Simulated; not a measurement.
# CH7AlSi: one molecule under many settings, part 2 of 2

Gaussian basis; the settings change from run to run. Earlier steps stand in the parts before.

## Step 7: B2GP-PLYP/def2-TZVPD

Contents of in.yaml:

```yaml
crystal:
  periodic: [false, false, false]
  atoms:
    - {symbol: Al, position_ang: [-1.415002, 0.743563, -0.797575]}
    - {symbol: C, position_ang: [0.370920, -0.029252, -0.702709]}
    - {symbol: Si, position_ang: [0.872371, -0.557186, 1.015802]}
    - {symbol: H, position_ang: [-2.669285, -0.194132, -1.057240]}
    - {symbol: H, position_ang: [-1.611835, 2.306245, -0.599579]}
    - {symbol: H, position_ang: [0.425600, -0.911184, -1.350980]}
    - {symbol: H, position_ang: [1.107934, 0.701421, -1.054786]}
    - {symbol: H, position_ang: [-0.080676, -1.573441, 1.544325]}
    - {symbol: H, position_ang: [0.843650, 0.607636, 1.944649]}
    - {symbol: H, position_ang: [2.239424, -1.144870, 1.061094]}
basis:
  gaussian: {orbitals: def2-TZVPD}
hamiltonian: {xc: {name: B2GP-PLYP}}
output: {forces: true}
```

Launch:

```console
> dft run in.yaml --threads 2 --pin off --events-out ev --progress --plain --max-ram 4352MiB
```

What it wrote, cut to the lines that bear on the results:

```text
Functional definition: B2GP-PLYP
  name "B2GP-PLYP"
  cite "Karton, Tarnopolsky, Lamère, Schatz & Martin, J. Phys. Chem. A 112, 12868 (2008) doi:10.1021/jp801805p"
  cite "Becke, Phys. Rev. A 38, 3098 (1988) doi:10.1103/PhysRevA.38.3098"
  cite "Lee, Yang & Parr, Phys. Rev. B 37, 785 (1988) doi:10.1103/PhysRevB.37.785"
[...]
1294 factors; integrals over basis functions are off by at most 1.1e-3 eV
[...]
mean field -15611.58359976 eV, -573.7151153798 hartree, gradient 3.1e-6 eV, S^2 0.000000; 0 other end points of the search recorded, 0 dependent functions left out
11 core orbitals not correlated: weight in the atoms' cores, before any rotation towards them, 1.000 or more for the frozen orbitals, at most 0.000 for the correlated occupied ones
reference -15611.58374994 eV, -573.7151208987 hartree; 9, 9 occupied and 166, 166 virtual orbitals, 1294 factors
[...]
Atom 0 at    -1.415002     0.743563    -0.797575 Å, force    -0.154728     0.074254    -0.047921 eV/Å
Atom 1 at     0.370920    -0.029252    -0.702709 Å, force     0.049743    -0.013426    -0.041748 eV/Å
Atom 2 at     0.872371    -0.557186     1.015802 Å, force     0.103518    -0.078426     0.188476 eV/Å
Atom 3 at    -2.669285    -0.194132    -1.057240 Å, force     0.098454     0.081282     0.023183 eV/Å
Atom 4 at    -1.611835     2.306245    -0.599579 Å, force     0.009772    -0.128483    -0.015154 eV/Å
Atom 5 at     0.425600    -0.911184    -1.350980 Å, force     0.005087     0.078656     0.042801 eV/Å
Atom 6 at     1.107934     0.701421    -1.054786 Å, force    -0.056827    -0.067600     0.015948 eV/Å
Atom 7 at    -0.080676    -1.573441     1.544325 Å, force     0.097560     0.107772    -0.060213 eV/Å
Atom 8 at     0.843650     0.607636     1.944649 Å, force     0.001050    -0.119798    -0.101994 eV/Å
Atom 9 at     2.239424    -1.144870     1.061094 Å, force    -0.153629     0.065769    -0.003379 eV/Å
Dipole moment:     0.097668    -0.006896    -0.187298 e Å
```

It took 7.5 s on 2 threads of Intel Xeon 6975P-C, shared host; peak memory 0.63 GiB.

Largest force 0.229 eV/Å, dipole 1.02 D.

## Step 8: wB97X/cc-pVTZ

in.yaml: that of step 7 with these lines changed.

```diff
@@ -14,4 +14,4 @@
 basis:
-  gaussian: {orbitals: def2-TZVPD}
-hamiltonian: {xc: {name: B2GP-PLYP}}
+  gaussian: {orbitals: cc-pVTZ}
+hamiltonian: {xc: {name: wB97X}}
 output: {forces: true}
```

The command is unchanged.

What it wrote, cut to the lines that bear on the results:

```text
Functional definition: wB97X
  name "wB97X"
  cite "Chai & Head-Gordon, J. Chem. Phys. 128, 084106 (2008) doi:10.1063/1.2834918"
  cite "Becke, J. Chem. Phys. 107, 8554 (1997) doi:10.1063/1.475007"
[...]
  # The coefficients of nought are those of the uniform gas.
[...]
      + exact_x_lr(omega)
[...]
      + integral(e_c_pw_opposite_spin*poly(b97_u_opposite, 1, cos1, cos2, cos3, cos4))
1141 factors; their error is unknown
301 factors; integrals over basis functions are off by at most 1.3e-5 eV
[...]
mean field -15625.72593744 eV, -574.2348367034 hartree, gradient 5.9e-5 eV, S^2 0.000000; 0 other end points of the search recorded, 0 dependent functions left out
[...]
reference -15625.72589498 eV, -574.2348351430 hartree; 20, 20 occupied and 176, 176 virtual orbitals, 1141 factors
Total energy: -15625.72589498 eV, -574.2348351430 hartree
Atom 0 at    -1.415002     0.743563    -0.797575 Å, force    -0.035901     0.017428    -0.012019 eV/Å
Atom 1 at     0.370920    -0.029252    -0.702709 Å, force     0.023294     0.008512    -0.100265 eV/Å
Atom 2 at     0.872371    -0.557186     1.015802 Å, force     0.051773    -0.034506     0.068662 eV/Å
Atom 3 at    -2.669285    -0.194132    -1.057240 Å, force     0.020907     0.026022     0.005654 eV/Å
Atom 4 at    -1.611835     2.306245    -0.599579 Å, force    -0.004106    -0.033205    -0.005144 eV/Å
Atom 5 at     0.425600    -0.911184    -1.350980 Å, force     0.012401     0.070628     0.040112 eV/Å
Atom 6 at     1.107934     0.701421    -1.054786 Å, force    -0.045716    -0.066674     0.014904 eV/Å
Atom 7 at    -0.080676    -1.573441     1.544325 Å, force     0.007962     0.010497    -0.002609 eV/Å
Atom 8 at     0.843650     0.607636     1.944649 Å, force    -0.001444    -0.011585    -0.006675 eV/Å
Atom 9 at     2.239424    -1.144870     1.061094 Å, force    -0.029170     0.012883    -0.002622 eV/Å
Dipole moment:     0.103697    -0.008149    -0.194352 e Å
```

Run time: 5.5 s. Hardware: 2 threads of Intel Xeon 6975P-C, shared host; peak memory 0.55 GiB.

Largest force 0.103 eV/Å, dipole 1.06 D.

## Step 9: B3LYP/def2-TZVP

Options: multiplicity 3.

in.yaml: that of step 8 with these lines changed.

```diff
@@ -14,4 +14,5 @@
 basis:
-  gaussian: {orbitals: cc-pVTZ}
-hamiltonian: {xc: {name: wB97X}}
+  gaussian: {orbitals: def2-TZVP}
+magnetization: {spin_polarized: true, initial_magnetization: 2}
+hamiltonian: {xc: {name: B3LYP}}
 output: {forces: true}
```

Same command.

What it wrote, cut to the lines that bear on the results:

```text
Functional definition: B3LYP
  name "B3LYP"
  cite "Stephens, Devlin, Chabalowski & Frisch, J. Phys. Chem. 98, 11623 (1994) doi:10.1021/j100096a001"
  cite "Becke, Phys. Rev. A 38, 3098 (1988) doi:10.1103/PhysRevA.38.3098"
  cite "Lee, Yang & Parr, Phys. Rev. B 37, 785 (1988) doi:10.1103/PhysRevB.37.785"
  cite "Vosko, Wilk & Nusair, Can. J. Phys. 58, 1200 (1980) doi:10.1139/p80-159"
[...]
1008 factors; their error is unknown
[...]
mean field -15622.77654558 eV, -574.1264485519 hartree, gradient 1.2e-5 eV, S^2 2.004904; 3 other end points of the search recorded, 0 dependent functions left out
[...]
reference -15622.77684515 eV, -574.1264595607 hartree; 21, 19 occupied and 126, 128 virtual orbitals, 1008 factors
Total energy: -15622.77684515 eV, -574.1264595607 hartree
Atom 0 at    -1.415002     0.743563    -0.797575 Å, force    -2.521931     1.069142    -0.020786 eV/Å
Atom 1 at     0.370920    -0.029252    -0.702709 Å, force     3.364003    -1.397708    -0.139373 eV/Å
Atom 2 at     0.872371    -0.557186     1.015802 Å, force    -1.227191     0.223177     1.615965 eV/Å
Atom 3 at    -2.669285    -0.194132    -1.057240 Å, force     0.223093    -0.535847    -0.053409 eV/Å
Atom 4 at    -1.611835     2.306245    -0.599579 Å, force     0.538345     0.209436     0.082993 eV/Å
Atom 5 at     0.425600    -0.911184    -1.350980 Å, force    -0.449086     0.307326    -0.331818 eV/Å
Atom 6 at     1.107934     0.701421    -1.054786 Å, force    -0.488325     0.214440    -0.348575 eV/Å
Atom 7 at    -0.080676    -1.573441     1.544325 Å, force     0.188691     0.067106    -0.169683 eV/Å
Atom 8 at     0.843650     0.607636     1.944649 Å, force     0.107482    -0.123808    -0.204782 eV/Å
Atom 9 at     2.239424    -1.144870     1.061094 Å, force     0.264920    -0.033264    -0.430531 eV/Å
Dipole moment:     0.735998    -0.313475     0.012382 e Å
```

Run time: 6 s. Hardware: 2 threads of Intel Xeon 6975P-C, shared host; peak memory 0.41 GiB.

Largest force 3.645 eV/Å, dipole 3.84 D, ⟨S²⟩ 2.005.

## Step 10: RPBE/ANO-RCC-VTZP

Options: D3(BJ) dispersion, the search for lower states set to light.

in.yaml: that of step 9 with these lines changed.

```diff
@@ -14,5 +14,5 @@
 basis:
-  gaussian: {orbitals: def2-TZVP}
-magnetization: {spin_polarized: true, initial_magnetization: 2}
-hamiltonian: {xc: {name: B3LYP}}
+  gaussian: {orbitals: ANO-RCC-VTZP}
+hamiltonian: {xc: {name: RPBE}, dispersion: d3bj}
+scf: {lower_state_search: light}
 output: {forces: true}
```

Launched as before.

What it wrote, cut to the lines that bear on the results:

```text
Functional definition: RPBE
  name "RPBE"
  cite "Hammer, Hansen & Nørskov, Phys. Rev. B 59, 7413 (1999) doi:10.1103/PhysRevB.59.7413"
  cite "Perdew, Burke & Ernzerhof, Phys. Rev. Lett. 77, 3865 (1996) doi:10.1103/PhysRevLett.77.3865"
[...]
1332 factors; their error is unknown
[...]
mean field -15654.25358011 eV, -575.2832082350 hartree, gradient 4.5e-5 eV, S^2 0.000000; 0 other end points of the search recorded, 0 dependent functions left out
[...]
reference -15654.25365256 eV, -575.2832108974 hartree; 20, 20 occupied and 176, 176 virtual orbitals, 1332 factors
Total energy: -15655.40921968 eV, -575.3256772056 hartree
Relativity: scalar
Atom 0 at    -1.415002     0.743563    -0.797575 Å, force     0.085395    -0.053649     0.095383 eV/Å
Atom 1 at     0.370920    -0.029252    -0.702709 Å, force    -0.017276     0.028217    -0.113788 eV/Å
Atom 2 at     0.872371    -0.557186     1.015802 Å, force    -0.093840     0.043307    -0.019637 eV/Å
Atom 3 at    -2.669285    -0.194132    -1.057240 Å, force    -0.108841    -0.082962    -0.020977 eV/Å
Atom 4 at    -1.611835     2.306245    -0.599579 Å, force    -0.016134     0.136192     0.019199 eV/Å
Atom 5 at     0.425600    -0.911184    -1.350980 Å, force    -0.000019    -0.136226    -0.080262 eV/Å
Atom 6 at     1.107934     0.701421    -1.054786 Å, force     0.105288     0.112727    -0.034542 eV/Å
Atom 7 at    -0.080676    -1.573441     1.544325 Å, force    -0.106218    -0.106623     0.051502 eV/Å
Atom 8 at     0.843650     0.607636     1.944649 Å, force    -0.006941     0.127775     0.094520 eV/Å
Atom 9 at     2.239424    -1.144870     1.061094 Å, force     0.158586    -0.068759     0.008602 eV/Å
Dipole moment:     0.108275    -0.010093    -0.194332 e Å
```

Wall time 3.8 s (2 threads of Intel Xeon 6975P-C, shared host); peak memory 0.32 GiB.

Largest force 0.173 eV/Å, dipole 1.07 D.

## Step 11: The runs in one table

```
               level  charge  multiplicity  geometry  functions  energy (eV)   time
    BLYP/aug-cc-pVTZ       0             3   relaxed        307   -15621.028    6 s
  r2SCAN50/def2-SVPD       1             2   relaxed        124   -15607.146  8.5 s
     BHLYP/6-31++G**       0             1   relaxed        107   -15623.926  1.4 s
       wB97M-V/6-31G       0             1   relaxed         49   -15620.534  2.2 s
  revPBE/aug-pcseg-2       0             1    scaled        307   -15621.681  2.9 s
B2GP-PLYP/def2-TZVPD       0             1   relaxed        186   -15615.850  7.5 s
       wB97X/cc-pVTZ       0             1   relaxed        196   -15625.726  5.5 s
     B3LYP/def2-TZVP       0             3   relaxed        147   -15622.777    6 s
   RPBE/ANO-RCC-VTZP       0             1   relaxed        196   -15655.409  3.8 s
```

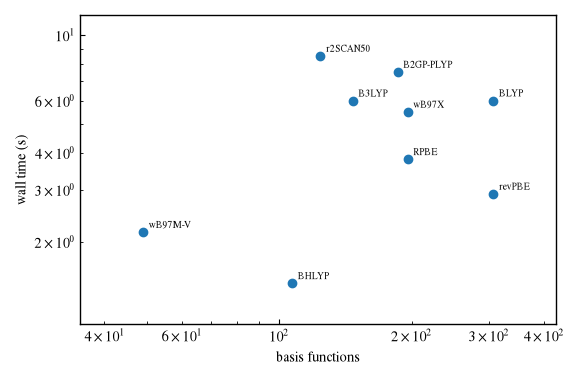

Wall time against the number of basis functions (shared host).

## Step 12: Summary of results

What follows sums up all 2 parts.

| quantity | value |
| --- | --- |
| runs | 9 |
| quickest | BHLYP/6-31++G**, 1.4 s |
| slowest | r2SCAN50/def2-SVPD, 8.5 s |
| spread of total energies, same state and geometry | 39.6 eV |
| dipole, same state and geometry | 0.97 to 1.07 D |

Run time spans a factor of 6, from BHLYP/6-31++G** to r2SCAN50/def2-SVPD. The jobs differ in tasks and options as well as level. Total energies at one charge and spin differ by 40 eV between levels, so only differences within one level mean anything. Some of these runs are scalar-relativistic and others not, which shifts the totals of all-electron atoms past neon by eV; core potentials, where a basis has them, take the core out of the total altogether. At the PBE0-D4/def2-TZVP geometry and in the same state, runs without warnings or point charges leave forces up to 0.32 eV/Å (BHLYP/6-31++G**). At that geometry and state the dipole changes by 10 % between the lowest and highest value.
